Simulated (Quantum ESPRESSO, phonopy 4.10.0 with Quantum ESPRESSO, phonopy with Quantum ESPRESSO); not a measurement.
# KBr (Pm-3m): two roads to the force constants, part 4 of 4

Wanted: force constants of KBr (Pm-3m) by two methods.

Quantum ESPRESSO 7.5; DFT LDA, scalar-relativistic, plane waves, JTH PAW pseudopotentials.

So far. Step 11 (The LO-TO splitting (1 0 0)): The field moves one mode, from 106 to 163 cm⁻¹; the others stay. Step 13 (A changed mass): The top of the path falls from 163 to 133 cm⁻¹, a ratio of 0.82; a mode of that atom alone would give 0.71. The relaxed cell has a = 3.833 Å (conventional setting).

### Step 16. Force constants by phonopy

Forces over shifts give the constants, and symmetry fills in the rest; only wavevectors that fit the supercell are exact.

This step: DFT LDA, scalar-relativistic, plane waves, JTH PAW pseudopotentials (phonopy 4.10.0 with Quantum ESPRESSO 7.5).

The input, phonons.py:

```python
import numpy as np
from ase.io import read
from phonopy import Phonopy
from phonopy.structure.atoms import PhonopyAtoms

cell = PhonopyAtoms(symbols=['K', 'Br'],
                    cell=[[3.83269565, 0.0, 0.0], [0.0, 3.83269565, 0.0], [0.0, 0.0, 3.83269565]],
                    scaled_positions=[[0.0, 0.0, 0.0], [0.5, 0.5, 0.5]])
ph = Phonopy(cell, supercell_matrix=np.diag([2, 2, 2]), primitive_matrix=np.eye(3))
ph.generate_displacements(distance=0.03)
n = len(ph.supercells_with_displacements)
print('displaced supercells:', n, 'of', len(ph.supercell), 'atoms')
forces = np.array([read(f'disp-{i + 1:03d}.out', format='espresso-out').get_forces() for i in range(n)])
ph.forces = forces - forces.mean(axis=1, keepdims=True)
ph.produce_force_constants()
ph.symmetrize_force_constants()
ph.run_mesh([2, 2, 2], is_gamma_center=True)
m = ph.get_mesh_dict()
for q, w, f in zip(m['qpoints'], m['weights'], m['frequencies']):
    print('q', np.round(q, 4), 'weight', w, 'THz', np.round(f, 3))
ph.run_mesh([15, 15, 15], is_gamma_center=True)
ph.run_thermal_properties(temperatures=[100, 300, 600, 900], cutoff_frequency=0.05)
for t, F, S, C in zip(*ph.thermal_properties.thermal_properties):
    print(f'T {t:.0f} K  F {F:.3f} kJ/mol  S {S:.3f} J/K/mol  Cv {C:.3f} J/K/mol')
```

Run with:

```console
> python phonons.py
```

The program printed:

```text
<dir> DeprecationWarning: get_mesh_dict() is deprecated. Use the mesh property to access the Mesh result object; its qpoints, weights, frequencies, eigenvectors, and group_velocities attributes replace the dict keys.
  m = ph.get_mesh_dict()
displaced supercells: 2 of 16 atoms
q [0. 0. 0.] weight 1 THz [-0.     0.     0.     3.186  3.186  3.186]
q [-0.5  0.   0. ] weight 3 THz [1.732 1.732 2.444 2.444 3.313 4.707]
q [-0.5 -0.5  0. ] weight 3 THz [1.477 2.286 2.56  2.56  3.907 3.907]
q [-0.5 -0.5 -0.5] weight 1 THz [2.886 2.886 2.886 3.528 3.528 3.528]
T 100 K  F 1.541 kJ/mol  S 42.126 J/K/mol  Cv 42.807 J/K/mol
T 300 K  F -12.856 kJ/mol  S 93.613 J/K/mol  Cv 49.007 J/K/mol
T 600 K  F -46.654 kJ/mol  S 127.858 J/K/mol  Cv 49.659 J/K/mol
T 900 K  F -88.239 kJ/mol  S 148.021 J/K/mol  Cv 49.781 J/K/mol
```

Read from the output:

| Property | Result |
| --- | --- |
| mean frequency | 93.3 cm⁻¹ |
| Debye temperature (second moment) | 182 K |
| logarithmic mean frequency | 87.9 cm⁻¹ |
| lowest mode on the q mesh (acoustic ones at the zone centre apart) | 49.25 cm⁻¹ |
| zero-point energy per atom | 17.34 meV |
| vibrational entropy at 300 K | 46.73 J/(mol atoms K) |

No LO-TO term; unit eigenvectors of the mass-weighted matrix. The modes at Γ (shares of kinetic energy by element, %):

```
mode  frequency (cm⁻¹)  symmetry  K %  Br %
   1               0.0       T1u   33    67
   2               0.0       T1u   33    67
   3               0.0       T1u   33    67
   4             106.3       T1u   67    33
   5             106.3       T1u   67    33
   6             106.3       T1u   67    33
```

Frequencies (cm⁻¹) at each irreducible wavevector; negative means imaginary. Frequencies by wavevector:

```
 q (fractions)  star  mode 1  mode 2  mode 3  mode 4  mode 5  mode 6
         0 0 0     1       0       0       0   106.3   106.3   106.3
      -0.5 0 0     3   57.79   57.79   81.53   81.53   110.5     157
   -0.5 -0.5 0     3   49.25   76.27    85.4    85.4   130.3   130.3
-0.5 -0.5 -0.5     1   96.28   96.28   96.28   117.7   117.7   117.7
```

Phonopy, LO-TO term from ph.x's tensors. The phonon branches at the labelled points (cm⁻¹):

```
    point  branch 1  branch 2  branch 3  branch 4  branch 5  branch 6
        Γ         0         0         0       106       106       163
        X        58        58        82        82       110       157
        M        49        76        85        85       130       130
        Γ         0         0         0       106       106       163
        R        96        96        96       118       118       118
        X        58        58        82        82       110       157
jump to R        96        96        96       118       118       118
        M        49        76        85        85       130       130
```

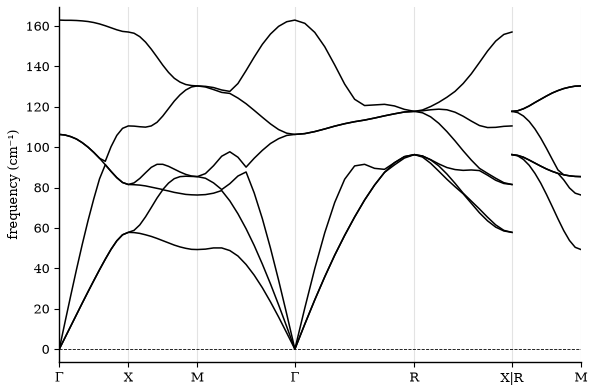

Phonon branches along the path.

The phonon density of states has structure finer than the step of the table below, so its rows give means over 10 cm⁻¹, whole bins alone (the curve runs from -10 to 178 cm⁻¹). Peaks (cm⁻¹: height): Br 53.8: 0.0482, 91.5: 0.0774; K 88.0: 0.0540, 123.4: 0.0491.

Phonopy on the run's constants, 15x15x15 mesh, Gaussian sigma 2.0 cm-1. The phonon density of states by wavenumber; means over each step; values in 1/cm⁻¹/cell:

```
wavenumber (cm⁻¹)       Br        K
                0   6.3e-5   3.3e-5
               10   4.9e-4   2.3e-4
               20  0.00222  0.00102
               30  0.00560  0.00239
               40   0.0117  0.00422
               50   0.0345  0.00640
               60   0.0396  0.00570
               70   0.0334  0.00586
               80   0.0399   0.0317
               90   0.0659   0.0501
              100   0.0237   0.0321
              110   0.0175   0.0313
              120   0.0122   0.0447
              130  0.00683   0.0404
              140  0.00217   0.0209
              150  0.00234   0.0157
              160  0.00179  0.00713
              170   2.9e-5   7.0e-5
```

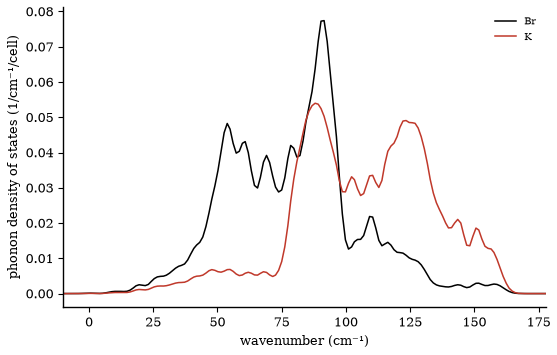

Phonon density of states against wavenumber.

Harmonic thermodynamic functions per atom, summed over the density of states scaled to three modes an atom; melting is ignored. Thermodynamic functions:

```
T (K)  F_vib (meV/atom)  S (J/mol-atom/K)  C_V (J/mol-atom/K)
    0             17.34                 0                   0
   50             15.94             8.394               14.29
  100              8.14             21.03               21.31
  200            -22.66              36.9               23.95
  300            -66.33             46.73               24.49
  400            -118.6             53.81               24.69
  500            -177.3             59.33               24.78
  600            -241.2             63.85               24.83
  700            -309.4             67.68               24.86
  800            -381.4                71               24.88
  900            -456.5             73.93               24.89
 1000            -534.5             76.56                24.9
```

The path and the densities of states were interpolated afterwards from the same force constants, with ph.x's ε∞ and Born charges for the LO-TO term.

### Step 17. The two compared: QE ph.x and QE displaced cells

Numbers from this step:

```
root-mean-square difference             : 0.09 cm⁻¹
largest difference                      : 0.2 cm⁻¹
root-mean-square difference on the path : 0.1 cm⁻¹
largest difference on the path          : 0.2 cm⁻¹
```

The 12 of 21 modes that differ most. Frequencies side by side:

```
q (reciprocal lattice)  mode  QE ph.x (cm⁻¹)  QE displaced cells (cm⁻¹)
              0 0 -0.5     3           81.49                      81.53
              0 0 -0.5     4           81.49                      81.53
              0 0 -0.5     5           110.6                      110.5
           0 -0.5 -0.5     1           49.35                      49.25
           0 -0.5 -0.5     2           76.23                      76.27
           0 -0.5 -0.5     3           85.53                       85.4
           0 -0.5 -0.5     4           85.53                       85.4
           0 -0.5 -0.5     5           130.3                      130.3
           0 -0.5 -0.5     6           130.3                      130.3
        -0.5 -0.5 -0.5     1           96.48                      96.28
        -0.5 -0.5 -0.5     2           96.48                      96.28
        -0.5 -0.5 -0.5     3           96.48                      96.28
```

The two runs side by side. Further quantities:

```
                 quantity  QE ph.x  QE displaced cells
CPU time (s, shared host)      400                 240
```

The interpolated bands of the two lie on top of each other.

At the solved wavevectors the largest difference (acoustic modes at Γ apart) is 0.1 % of the highest mode.

### Step 18. Outcome

* space group after relaxation: Pm-3m
* volume per atom: 28.2 Å³
* gap on the k-mesh: 4.01 eV
* highest optical zone-centre mode (no LO-TO term): 106.3 cm⁻¹
* highest mode moved by the LO-TO term: 162.8 cm⁻¹
* mean high-frequency dielectric constant: 3.15
* largest Born charge in size (third of the trace): 1.20 e
* mean static dielectric constant: 7.39
* q mesh: 2×2×2
* lowest mode on the q mesh (acoustic ones at the zone centre apart): 49.4 cm⁻¹
* zero-point energy per atom: 17.4 meV
* heat capacity at 300 K: 24.5 J/(mol atoms K)
* vibrational entropy at 300 K: 46.7 J/(mol atoms K)
* imaginary modes on the q mesh: none

**Reading.** QE ph.x and QE displaced cells agree to 0.20 cm⁻¹ (0.1 % of the highest mode compared) on all solved modes but the acoustic ones at Γ, without the LO-TO term. KBr (Pm-3m) is dynamically stable on the 2×2×2 mesh; its spectrum reaches 163 cm⁻¹. At the LDA level the optical modes of KBr (Pm-3m) at the zone centre (no LO-TO term) lie at 106 cm⁻¹. Along the directions run, the highest mode that the macroscopic field moves lies at 163 cm⁻¹. Lattice motion raises the mean dielectric constant from 3.147 to 7.390. The Born charge of Br is -1.203 e against a formal charge of -1, somewhat above it. The Lyddane-Sachs-Teller relation holds: (ωLO/ωTO)² is 2.35 and ε₀/ε∞ is 2.35. These are harmonic frequencies at zero temperature: anharmonic shifts and linewidths and thermal expansion are left out. The q mesh stands for a supercell only 7.7 Å across, so branches between the solved wavevectors are rough. The structure comes from a database and need not be the phase that is stable at ambient conditions.

Measured cost of this study's runs, whether or not they are used above (LDA, KBr, cutoff 40 Ry), on shared hosts:

| program | run | atoms | k-mesh | q-mesh | supercell | hardware | runs | wall time |
| --- | --- | --- | --- | --- | --- | --- | --- | --- |
| Quantum ESPRESSO's pw.x | SCF | 2 | 4×4×4 | – | – | 4 MPI ranks of Intel Xeon 6975P-C (Granite Rapids) | 1 | 2.7 s |
| Quantum ESPRESSO's pw.x | cell relaxation | 2 | 6×6×6 | – | – | 4 MPI ranks of Intel Xeon 6975P-C (Granite Rapids) | 1 | 19 s |
| Quantum ESPRESSO's pw.x | SCF | 2 | 6×6×6 | – | – | 4 MPI ranks of Intel Xeon 6975P-C (Granite Rapids) | 1 | 4.1 s |
| Quantum ESPRESSO's ph.x | phonons by linear response | 2 | 6×6×6 | 2×2×2 | – | 4 MPI ranks of Intel Xeon 6975P-C (Granite Rapids) | 1 | 97 s |
| Quantum ESPRESSO's q2r.x | real-space force constants | 2 | 6×6×6 | 2×2×2 | – | 1 thread of Intel Xeon 6975P-C (Granite Rapids) | 1 | 0.69 s |
| Quantum ESPRESSO's matdyn.x | phonon dispersion | 2 | 6×6×6 | 2×2×2 | – | 1 thread of Intel Xeon 6975P-C (Granite Rapids) | 3 | 0.69 to 0.7 s each |
| Quantum ESPRESSO's matdyn.x | phonon density of states | 2 | 6×6×6 | 2×2×2 | – | 1 thread of Intel Xeon 6975P-C (Granite Rapids) | 1 | 1.3 s |
| Quantum ESPRESSO's dynmat.x | zone-centre modes, IR and Raman | 2 | 6×6×6 | – | – | 1 thread of Intel Xeon 6975P-C (Granite Rapids) | 2 | 0.66 s each |
| Quantum ESPRESSO's pw.x | SCF | 16 in the unit cell | 3×3×3 | – | 2×2×2 | 1 thread of Intel Xeon 6975P-C (Granite Rapids) | 2 | 2 min each |

Each time is that of one step. Some steps read the files of earlier runs, which need not all be listed here.

[Host names and launcher messages were left out of these logs when they were recorded.]

[Logs are printed without paths, hosts, clocks, repeated set-up lines and the standing remarks that a program may print on its own settings, such as how far it seeks lower states.]

[Hosts, paths, dates, database ids (printed as entryN), source tags and the programs' standing remarks are cut or masked in the printed files.]
